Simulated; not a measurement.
Consider B2O3 (P3_121).

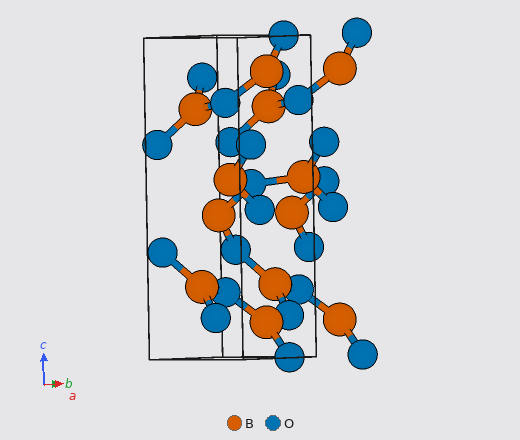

The structure (boron orange, oxygen blue). 1×2×1 cells are drawn. Some periodic images of atoms are drawn too.

```xyz
15
Lattice="4.3358 0.0000 0.0000 -2.1679 3.7549 0.0000 0.0000 0.0000 8.3397" Properties=species:S:1:pos:R:3 pbc="T T T"
B     1.2160    0.8633    1.8714
B     2.9802    0.6214    4.6513
B     2.3075    2.2702    7.4312
B     0.1396    1.4847    6.4683
B    -0.9519    2.8917    3.6884
B     0.8123    3.1335    0.9085
O     2.2852    0.5546    1.0691
O     2.7129    1.7017    3.8490
O     1.5056    1.4986    6.6289
O    -0.6623    2.2563    7.2706
O     0.1173    3.2003    4.4907
O     0.5450    2.0532    1.7108
O     0.6968    0.0000    2.7799
O    -0.3484    0.6034    5.5598
O     1.8195    3.1515    0.0000
```

The cell and positions come from the Crystallography Open Database and are kept as given unless a step says otherwise.

Gaps computed with an electronic-structure code without a self-energy: LDA 6.32 eV, r2SCAN 7.40 eV and PBE0 9.30 eV. The mean ε∞ by LDA perturbation theory is 2.89.

What gap should G0W0 on LDA give (6×6×2 mesh, 744 empty bands, screening to 180 eV, PAW set soft_1 files)?

About 9.42 eV: on its mesh the run moves the gap from 6.33 eV by +3.10 eV. Among the scalar-relativistic levels given, PBE0 is nearest (−0.12 eV). One-shot corrections scale roughly with one over ε∞, here 0.35. Bands and cutoff are finite, so the gap is not at the basis limit. The miss can reach some tenths of an eV and take either sign; the mesh is an error of its own. The 6×6×2 mesh is coarse for this cell (its supercell is 17 Å along the shortest edge). The RPA ε∞ on it, from the LDA start, is 2.76 and 2.82; such meshes misread the long-range screening, most where the gap is narrow.

Wall times in the study that this comes from, which may hold more runs than are used here (B2O3, 15 atoms), all on 1 × NVIDIA H100 80GB HBM3 (shared by up to 6 runs) with 3 threads of AMD EPYC 7R13 (Zen 3), shared host:

| run | level | k-mesh | cutoff | empty bands | screening cutoff | frequencies | wall time |
| --- | --- | --- | --- | --- | --- | --- | --- |
| SCF and bands | LDA | 6×6×4 | 420 eV | – | – | – | 12 s |
| G0W0 | LDA | 6×6×2 | 420 eV | 744 | 180 eV | contour deformation | 87 s |
| SCF and bands | r2SCAN | 6×6×4 | 500 eV | – | – | – | 10 s |
| dielectric response | LDA | 6×6×4 | 420 eV | – | – | – | 36 s |
| SCF and bands | PBE0 | 6×6×2 | 420 eV | – | – | – | 48 s |

[Paths, hosts, dates, memory and timing lines, banners, echoed tables and standing remarks are left out of the program output.]

[Logs are printed without paths, hosts, clocks, repeated set-up lines and the standing remarks that a program may print on its own settings, such as how far it seeks lower states.]

[Runs of the session that timed out or met a known fault of the program may be left out.]

[Cells called generated may have been cut or substituted from an entry of the Crystallography Open Database or the Materials Project.]

[Hosts, paths, dates, database ids (printed as entryN), source tags and the programs' standing remarks are cut or masked in the printed files.]
